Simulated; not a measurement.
# Single-point calculation, with input and output: Ti3H

System: Ti3H (slab, 8 atoms in the cell).
Method: DFT PBE, scalar-relativistic, plane waves, PAW, PAW set soft_1, no spin polarisation.

The structure derives from an entry of the Crystallography Open Database. Figures and captions count atoms from 1; the log counts them from 0 in places.

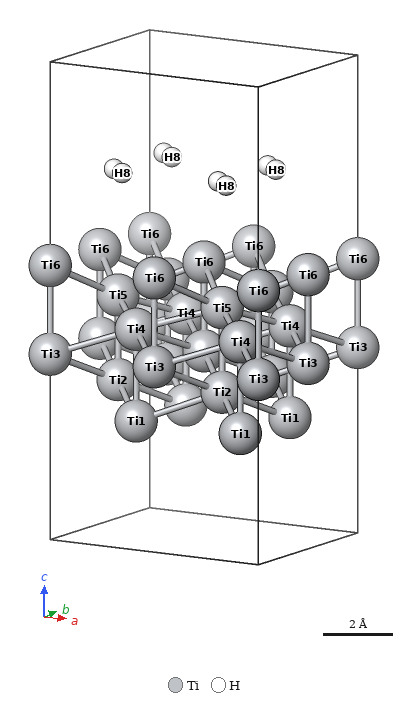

The input geometry (ball-and-stick view of the 2 × 2 repeat of the cell, with the vacuum cut short, seen slightly off an axis; atoms are numbered from 1 in the order of the input). An atom can appear more than once, as a periodic image.

The input:
```yaml
crystal:
  lattice:
    - [4.6037402166, 0.0, 0.0]
    - [-2.3018701083, 3.98695598, 0.0]
    - [0.0, 0.0, 22.4968207969]
  atoms:
    - { symbol: Ti, position: [0.6666666667, 0.3333333333, 0.177802901] }
    - { symbol: Ti, position: [0.3333333333, 0.6666666667, 0.2195747826] }
    - { symbol: Ti, position: [0.0, 0.0, 0.2613466643] }
    - { symbol: Ti, position: [0.6666666667, 0.3333333333, 0.2980472831] }
    - { symbol: Ti, position: [0.3333333333, 0.6666666667, 0.3304570154] }
    - { symbol: Ti, position: [0.0, 0.0, 0.3776898467] }
    - { symbol: H, position: [0.2592793429, 0.7407206571, 0.4932617323] }
    - { symbol: H, position: [0.4073873238, 0.5926126762, 0.4932617323] }
basis:
  ecutwfc: 420
kpoints:
  mp_grid: { grid: [6, 6, 1] }
hamiltonian:
  xc: pbe
  pseudopotentials: { kind: paw, paw: { folder: soft_1 } }
scf:
  occupations: { method: gaussian, width: 0.1 }
output:
  forces: true
  eigenvalues: true
  write_density: true
  write_potential: true
  elf: true
  volumetric_format: npy
efield:
  axis: 3
  dipole_correction: true
  ramp_width: 0.04
```

Run as:
```bash
dft run input.yaml --threads 1 --pin off --max-ram 3072MiB --backend cpu --events-out ev --progress --plain --runs-dir out
```

Log:
```
Engine: dft, x86_64-unknown-linux-gnu
Pseudopotentials: kind: paw
Pseudopotential: Ti, paw, valence charge 12, recommended cutoff 420 eV (normal), [file]
Pseudopotential: H, paw, valence charge 1, recommended cutoff 420 eV (normal), [file]
Functional definition: PBE
  parameter kappa = 0.804
  parameter beta = 0.06672455060314922
  exchange = pbe_x(kappa = kappa, mu = beta*pi^2/3)
  correlation = pbe_c(beta = beta)
Crystal: 8 atoms, lattice volume = 412.927 Å³
Basis set: ecut = 420 eV, 8133 PW (Γ), exchange–correlation on 64×64×320 points (8 copies of the dense FFT grid, shifted against one another)
Bands: 45, of which v1, the nominal top of the filled ones, is band 37 counted from 1 (36 counted from 0)
Symmetry: 2 space group operations
Space group: Cm (ITA 8), of the structure as read, at distance tolerance 7.4e-5 Å
k-points: 13 of 36 (time reversal used)
Non-local potential: Ti, projectors of the file, l = 0: 3, l = 1: 2, l = 2: 3, l = 3: 1
Non-local potential: H, projectors of the file, l = 0: 2, l = 1: 1
PAW form: soft (Blöchl's): semilocal exchange-correlation on the pseudo side does not see the compensation charge
PAW one-centre angular grid: Ti, 590 points (default); XC on 64 Gauss nodes
PAW one-centre angular grid: H, 110 points (default); XC on 64 Gauss nodes
Initial wavefunctions: pseudopotential atomic-orbital guess
Functional: x = pbe(κ = 0.804, μ = 0.2195149727645171), c = pbe(β = 0.06672455060314922)
SCF iter   1: F=—  HF=-15033.008817 eV  |F-HF|=—  |Δ(HF+E_count)|=         —  Δρ=6.33e-2  dr2=1.00e2  ethr=3.10e-3  p=0.000 e·Å  D=1.22e-6 V/Å  ΔV_dip=-0.00 eV  dr2_dipole=7.03e-2  V_vac-E_F(+/−)=8.05/8.05 eV  ⟨swp⟩=9.6  Hψ=2749  notcnv=0
efield: sawtooth ramp at fractional position 0.8155 (placed from the atoms, in the widest stretch of the axis that holds none; the zero of the levels goes with the place), width 0.0400; the density the first Hamiltonian is built on has a dipole p = 0.000 e·Å; the dipole correction subtracts the counter field D = 1.22e-6 V/Å, which shifts the + side's vacuum level by -0.00 eV against the − side's; the planar-averaged density in the ramp window peaks in size at 1.7e-6 e/Å³
preconditioner: auto → LDOS  [metal: Δε(μ)=0.035 eV  Ē_g=2.890 eV  σ=0.100 eV  W_gap=0.19  n_scr=68 (ndim 8)  ℏωp=9.3 eV  f_vac=0.568  D(μ)=14.73/eV (n_scr^D=108)  β→1.0]
SCF iter   2: F=—  HF=-15027.249242 eV  |F-HF|=—  |Δ(HF+E_count)|=    5.76e0  Δρ=8.15e-2  dr2=1.22e2  ethr=3.10e-3  p=-0.031 e·Å  D=-1.35e-2 V/Å  ΔV_dip=0.30 eV  dr2_dipole=1.37e0  V_vac-E_F(+/−)=2.38/2.07 eV  ⟨swp⟩=9.6  Hψ=3045  notcnv=0  defer=23
SCF iter   3: F=—  HF=-15023.135888 eV  |F-HF|=—  |Δ(HF+E_count)|=    4.11e0  Δρ=1.94e-2  dr2=4.72e0  ethr=3.10e-3  p=-0.020 e·Å  D=-8.97e-3 V/Å  ΔV_dip=0.20 eV  dr2_dipole=1.01e-1  V_vac-E_F(+/−)=4.56/4.35 eV  ⟨swp⟩=7.3  Hψ=2079  notcnv=0  defer=6
SCF iter   4: F=—  HF=-15023.037841 eV  |F-HF|=—  |Δ(HF+E_count)|=   9.80e-2  Δρ=7.87e-3  dr2=7.82e-1  ethr=3.10e-3  p=-0.016 e·Å  D=-7.05e-3 V/Å  ΔV_dip=0.16 eV  dr2_dipole=1.07e-5  V_vac-E_F(+/−)=3.88/3.72 eV  ⟨swp⟩=3.8  Hψ=898  notcnv=0  defer=13
SCF iter   5: F=—  HF=-15023.003033 eV  |F-HF|=—  |Δ(HF+E_count)|=   3.48e-2  Δρ=3.17e-3  dr2=7.25e-2  ethr=1.06e-3  p=-0.017 e·Å  D=-7.41e-3 V/Å  ΔV_dip=0.17 eV  dr2_dipole=1.36e-3  V_vac-E_F(+/−)=3.66/3.49 eV  ⟨swp⟩=4.5  Hψ=1105  notcnv=0  defer=12
SCF iter   6: F=—  HF=-15023.010539 eV  |F-HF|=—  |Δ(HF+E_count)|=   7.51e-3  Δρ=2.08e-3  dr2=5.75e-2  ethr=9.80e-5  p=-0.018 e·Å  D=-7.75e-3 V/Å  ΔV_dip=0.17 eV  dr2_dipole=2.43e-4  V_vac-E_F(+/−)=3.68/3.51 eV  ⟨swp⟩=2.0  Hψ=748  notcnv=0  defer=11
SCF iter   7: F=—  HF=-15023.009738 eV  |F-HF|=—  |Δ(HF+E_count)|=   8.01e-4  Δρ=9.77e-4  dr2=1.31e-2  ethr=7.78e-5  p=-0.019 e·Å  D=-8.45e-3 V/Å  ΔV_dip=0.19 eV  dr2_dipole=1.42e-6  V_vac-E_F(+/−)=3.66/3.47 eV  ⟨swp⟩=1.0  Hψ=583  notcnv=0  defer=11
SCF iter   8: F=—  HF=-15023.009623 eV  |F-HF|=—  |Δ(HF+E_count)|=   1.15e-4  Δρ=1.89e-4  dr2=3.84e-4  ethr=1.77e-5  p=-0.020 e·Å  D=-8.87e-3 V/Å  ΔV_dip=0.20 eV  dr2_dipole=8.25e-6  V_vac-E_F(+/−)=3.65/3.45 eV  ⟨swp⟩=2.0  Hψ=641  notcnv=0  defer=11
SCF iter   9: F=—  HF=-15023.009692 eV  |F-HF|=—  |Δ(HF+E_count)|=   6.88e-5  Δρ=5.40e-5  dr2=3.80e-5  ethr=5.19e-7  p=-0.021 e·Å  D=-9.03e-3 V/Å  ΔV_dip=0.20 eV  dr2_dipole=2.58e-6  V_vac-E_F(+/−)=3.65/3.44 eV  ⟨swp⟩=2.8  Hψ=829  notcnv=0  defer=11
SCF iter  10: F=—  HF=-15023.009825 eV  |F-HF|=—  |Δ(HF+E_count)|=   1.33e-4  Δρ=1.95e-5  dr2=2.23e-6  ethr=5.13e-8  p=-0.020 e·Å  D=-8.98e-3 V/Å  ΔV_dip=0.20 eV  dr2_dipole=2.97e-8  V_vac-E_F(+/−)=3.65/3.45 eV  ⟨swp⟩=2.1  Hψ=669  notcnv=0  defer=11
SCF iter  11: F=—  HF=-15023.009826 eV  |F-HF|=—  |Δ(HF+E_count)|=   7.04e-7  Δρ=9.75e-6  dr2=1.13e-6  ethr=3.02e-9  p=-0.020 e·Å  D=-8.97e-3 V/Å  ΔV_dip=0.20 eV  dr2_dipole=2.51e-8  V_vac-E_F(+/−)=3.65/3.45 eV  ⟨swp⟩=3.4  Hψ=1127  notcnv=0  defer=11
SCF iter  12: F=—  HF=-15023.009826 eV  |F-HF|=—  |Δ(HF+E_count)|=   2.89e-7  Δρ=5.37e-6  dr2=3.37e-7  ethr=1.53e-9  p=-0.020 e·Å  D=-8.98e-3 V/Å  ΔV_dip=0.20 eV  dr2_dipole=4.39e-9  V_vac-E_F(+/−)=3.65/3.45 eV  ⟨swp⟩=1.0  Hψ=575  notcnv=0  defer=11
SCF iter  13: F=-15023.009826 eV  HF=-15023.009826 eV  |F-HF|=9.34e-9  |Δ(HF+E_count)|=   8.80e-8  Δρ=8.81e-7  dr2=4.54e-9  ethr=1.35e-10  p=-0.021 e·Å  D=-8.98e-3 V/Å  ΔV_dip=0.20 eV  dr2_dipole=7.25e-12  V_vac-E_F(+/−)=3.65/3.45 eV  ⟨swp⟩=27.9  Hψ=5988  notcnv=0
SCF 1 converged in 13 iterations: F = -15023.009826 eV  dr2 = 4.54e-9
  greatest PAW one-centre occupation: 0.999 electrons in one spin orbital (limit 2), on the Ti atom at site 3 (counted from 0), in its partial waves of l = 0
```

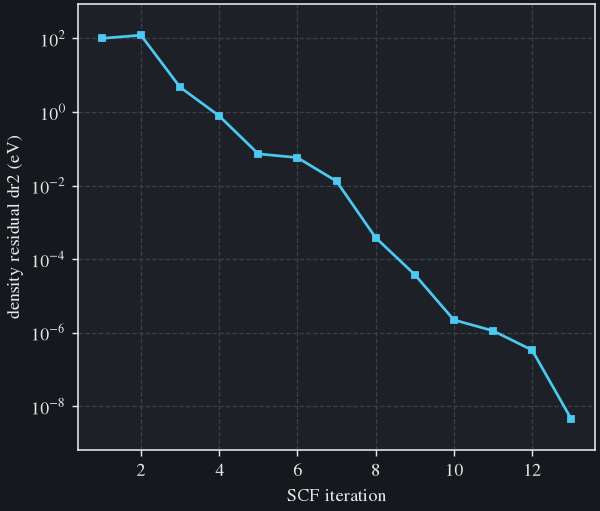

Convergence of the self-consistent field: density residual dr2 against the SCF iteration. The residual falls almost steadily, with no more than small rises.

```
WARN: The output density's exchange-correlation potential varies sharply where the density is thin. Do not read a vacuum level from v_tot or v_xc, or from such a field of the output density. On a cell that repeats whose density bears no net charge and no dipole along the vacuum's axis use v_es (v_loc + v_h of the components); under efield.dipole_correction with no amplitude use v_es + v_field, which holds any external_charges[].barrier, or the levels of the report's work_function block, which leave it out; under a non-zero efield.amplitude the vacuum is tilted and has no level; on a cell that repeats and bears such a dipole with no correction it is tilted too, and efield.dipole_correction with no amplitude gives each side of its ramp a level where efield: is served; in a cell that repeats whose density bears a net charge (total_charge, or a fill off its count) it is curved and has none; of a slab under crystal.periodic whose density bears no net charge use v_es, which has a level on each side, short of where the two are joined; of another it falls or rises all the way out and has none; of a slab beside external_charges read slab_vacuum_level instead, which it has where they leave it neutral. The grid or the basis barely resolves most such structure, and the values can differ between equally converged runs; as a rule a tighter scf.convergence.dr2_threshold does not remove it. Where the density itself ripples (under the LDA too) a higher basis.ecutwfc lessens it. The files hold the spikes' plane waves up to the density's cutoff. Files: v_tot_of_output_density and the like, and their columns of v_z.tsv (output.write_potential); v_xc_of_output_density and the like, and their columns of v_comp_z.tsv (output.write_potential_components). Measured: with its Gaussian average of σ = 0.25 Å subtracted twice, the exchange-correlation potential is over 0.1 eV at 295 of the grid points where the equally averaged density (valence and model cores) is under 1e-3 e/Å³, and 0.735 eV at the most among them, at an averaged density of 9.7e-4 e/Å³. The input density's (outcome.potential() and, of a run that writes arrays, v_tot and v_xc) is over 0.1 eV, so measured, at 296 points of its own thin density, 0.735 eV at the most. See output.write_potential in the manual, Limitations
SCF converged after 13 iterations
Free energy (F): -15023.009826 eV
Harris-Foulkes:  -15023.009826 eV  (|F-HF|=9.34e-9)
Internal energy: -15022.942165 eV  (E = F + TS)
E sigma→0 (E₀):  -15022.975995 eV
Entropy (-TS):   -0.067661 eV (-8.458 meV/atom)
Fermi energy:    0.869059 eV
Dipole field:    D = -0.008987 V/Å  (p = -0.020509 e·Å, saw-weighted, corrected)
Work function:   Φ+ = 3.6484 eV   Φ− = 3.4462 eV
Levels:          The Fermi level and band energies are counted from a zero that moves with the ramp; work functions are not
--- Per-component energies (eV) ---
  E_band       = -1836.309518
  E_kinetic    = 1707.320875
  E_local      = -61423.437811  (includes V_loc(G=0)·N_el)
  E_nonlocal   = 369.060569
  E_hartree    = 29722.887008
  E_xc         = -706.664900
  E_vxc        = -884.791446  (∫ρ·V_xc dr)
  E_paw        = -6256.832688  (= ΣΔE_a)
  E_vpaw       = -1049.457499  (= ΣTr[D̂ρ^β])
  E_aug_tail   = -0.001939  (compensation charges beyond the density's cutoff)
  E_efield     = 0.000092  (sawtooth field / dipole correction)
  E_vefield    = -0.781034  (∫n·V_field dr)
  E_ewald      = 21564.726628
  E_smearing   = -0.067661  (= −TS)
  E_closure    = -0.000000  (closes the sum)
  Σ components = -15023.009826   (vs F -15023.009826, Δ=0.00e0)
--- Forces (eV/Å), atoms counted from 1 ---
  atom   1  Ti     0.01344781    -0.00776410     0.11909057
  atom   2  Ti    -0.01105459     0.00638237     0.50203614
  atom   3  Ti    -0.00780596     0.00450678    -0.51194114
  atom   4  Ti    -0.00299341     0.00172824    -0.02218362
  atom   5  Ti    -0.00066754     0.00038540     0.01374321
  atom   6  Ti    -0.02407841     0.01390168    -0.02011614
  atom   7  H      3.66271783    -2.11467112    -0.04671803
  atom   8  H     -3.62956328     2.09552934    -0.03390681
  max |Σ_I F_I| component: 4.18e-6 eV/Å
--- Band table (eV; the first three rows and the last of 13) ---
  k-point 0: bands = ["-56.1559", "-56.1204", "-55.5613", "-55.4427", "-55.3893", "-55.2853", "-32.5001", "-32.4713", "-32.4423", "-32.4413", "-32.4111", "-32.4084", "-31.9918", "-31.9761", "-31.9741", "-31.8485", "-31.8468", "-31.7053", "-31.6785", "-31.5684", "-31.5665", "-31.4641", "-31.4619", "-31.3422", "-4.9117", "-4.1381", "-2.1750", "-0.9128", "-0.9126", "-0.2259", "-0.0470", "-0.0458", "0.2306", "0.4167", "0.4184", "0.6760", "0.6878", "0.7326", "0.8951", "0.9002", "1.4261", "1.7384", "1.7440", "1.8111", "2.6463"]
  k-point 1: bands = ["-56.1554", "-56.1199", "-55.5516", "-55.4461", "-55.3943", "-55.2879", "-32.5029", "-32.4759", "-32.4469", "-32.4411", "-32.4152", "-32.4096", "-32.0258", "-32.0091", "-31.9541", "-31.8054", "-31.7979", "-31.7116", "-31.6790", "-31.5670", "-31.5562", "-31.4975", "-31.4640", "-31.3405", "-4.8258", "-3.8522", "-1.9774", "-0.8632", "-0.7548", "-0.4063", "-0.3020", "0.0198", "0.1335", "0.3505", "0.4631", "0.6934", "0.7825", "0.8051", "1.0132", "1.1162", "1.4578", "1.6850", "1.7461", "2.0957", "2.4732"]
  k-point 2: bands = ["-56.1543", "-56.1189", "-55.5269", "-55.4573", "-55.4054", "-55.2930", "-32.5084", "-32.4854", "-32.4571", "-32.4385", "-32.4234", "-32.4093", "-32.0578", "-32.0489", "-31.8959", "-31.7760", "-31.7466", "-31.7333", "-31.6305", "-31.6087", "-31.5641", "-31.5153", "-31.4662", "-31.3361", "-4.6566", "-3.0373", "-1.4910", "-0.9388", "-0.8533", "-0.5222", "-0.3355", "-0.0045", "0.2064", "0.2174", "0.4858", "0.7259", "0.7833", "0.9611", "1.1970", "1.3263", "1.5736", "1.6680", "1.6987", "1.9906", "2.2362"]
  k-point 12: bands = ["-56.1537", "-56.1184", "-55.5069", "-55.4704", "-55.4112", "-55.2954", "-32.5131", "-32.4901", "-32.4617", "-32.4365", "-32.4253", "-32.4091", "-32.0640", "-32.0617", "-31.8441", "-31.7936", "-31.7455", "-31.7212", "-31.6841", "-31.5608", "-31.5571", "-31.5348", "-31.4663", "-31.3335", "-4.4897", "-1.9521", "-1.8652", "-1.1643", "-1.0374", "-0.5606", "-0.0622", "0.0801", "0.2275", "0.5004", "0.5411", "0.6011", "0.7542", "0.9116", "0.9606", "1.1785", "1.2679", "1.5487", "1.8110", "1.8394", "1.9546"]
```

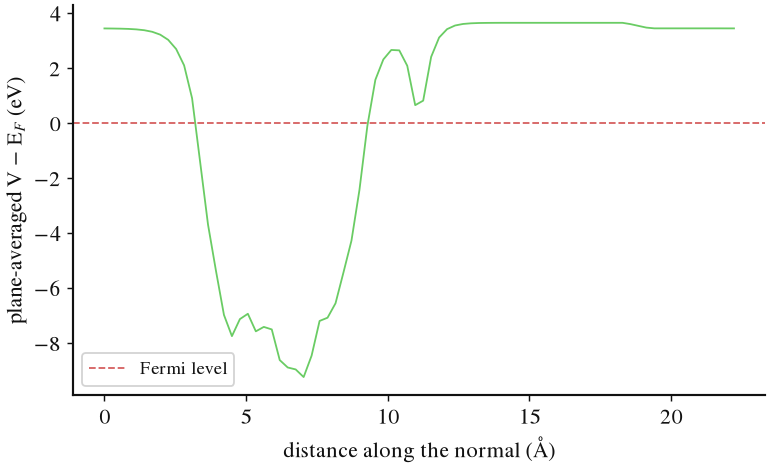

Plane average of the electrostatic potential energy of an electron across the cell, from the Fermi level. The vacuum level lies 3.65 eV above the Fermi level on the upper side and 3.45 eV on the lower.

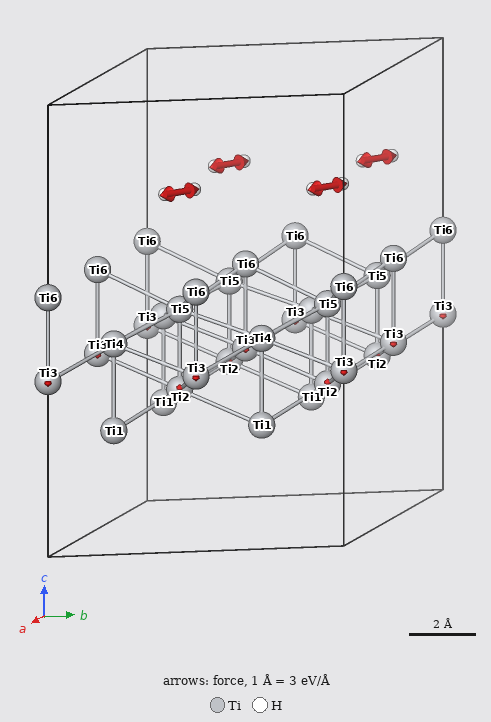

Forces on the atoms as red arrows (ball-and-stick view of the 2 × 2 repeat of the cell, with the vacuum cut short, seen slightly off an axis; atoms are numbered from 1 in the order of the input); the smallest are left out. The largest act on H7 (4.23 eV/Å); H8 (4.19 eV/Å). The geometry is not a stationary point of this energy.

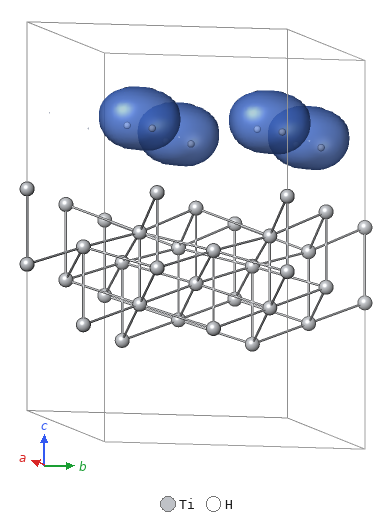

Isosurface of the electron localisation function at 0.9 (blue), seen at an oblique angle. Core shells and regions of very low density are left out. Sticks mark near contacts. The ELF exceeds this value in one joined region spread over several atoms (H), counted in one cell of 8 atoms.  Values along the shortest contacts: Ti–Ti (2.49 Å): the ELF is about 0.15 at the midpoint; no shared electron pair. In a PAW calculation such maps are meaningful between the atoms, not at the nuclei.

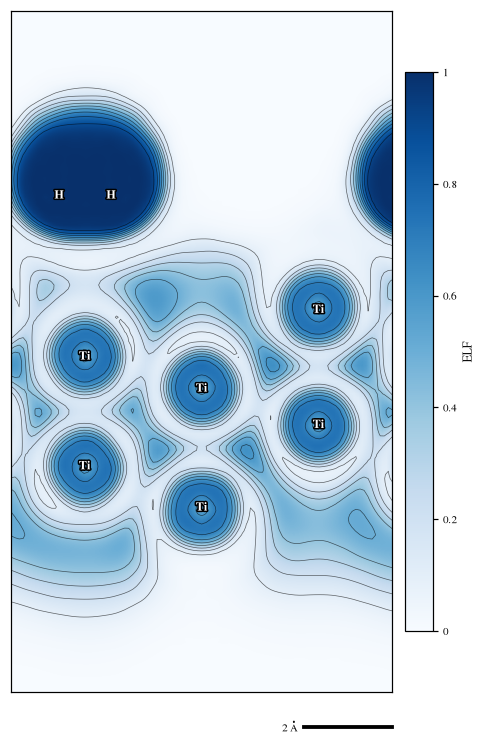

Electron localisation function on the (110) plane of the calculation cell, a cut from vacuum to vacuum. The section cuts through Ti and H sites. Ti–Ti (2.49 Å): the ELF is about 0.15 at the midpoint; no localised pair between them. Ti–Ti (2.62 Å): the ELF is about 0.20 at the midpoint (no localised pair between them). Ti–Ti (2.71 Å): the ELF is about 0.20 at the midpoint; no localised pair between them. Ti–Ti (2.76 Å): the ELF is about 0.20 at the midpoint (no shared electron pair). The strong features right at Ti lie inside the PAW spheres (semicore, d or f shells) and say nothing about bonding.

Key numbers:

| quantity | value |
| --- | --- |
| outcome | converged |
| electrons treated | 74 |
| free energy | −15023.0098 eV |
| work function, top face | 3.65 eV |
| work function, bottom face | 3.45 eV |
| Fermi energy | 0.869 eV |
| gap on the k-point mesh | none (metallic) |
| work function (upper face) | 3.65 eV |
| largest force (length of the vector) | 4.230 eV/Å |
| hardware | 1 thread of Intel Xeon (Sapphire Rapids), 32 GiB of memory available, shared host |
| wall time | 39 s |
| peak memory | 0.63 GiB |

The program warns: the exchange-correlation potential is rough where the density is thin.
